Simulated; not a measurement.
# Band structure of FeGe by spin

FeGe (space group P2₁3, No. 198), with a = 4.689 Å. A PBEsol calculation by the program (a plane-wave cutoff of 420 eV and 8 × 8 × 8 k-points). The cell of 8 atoms carries a moment of 4.25 μB. Zero is the Fermi level, the same for both spins.

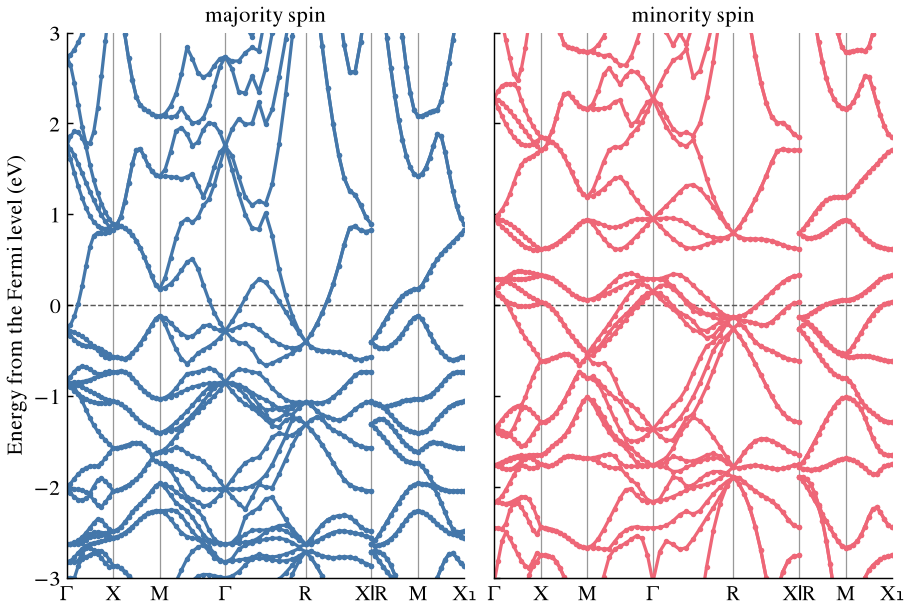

Two majority bands cross the Fermi level. Five minority bands cross the Fermi level. The bands are those of this one magnetic state; whether another order of the moments lies lower isn't tested here. Spin–orbit coupling isn't included.

Measured cost: 1.9 min on 4 threads of Arm Neoverse V2, shared host (SCF, bands and DOS, PBEsol, spin-polarised, FeGe, 8 atoms, k-mesh 8×8×8, cutoff 420 eV, dense mesh 12×12×12).
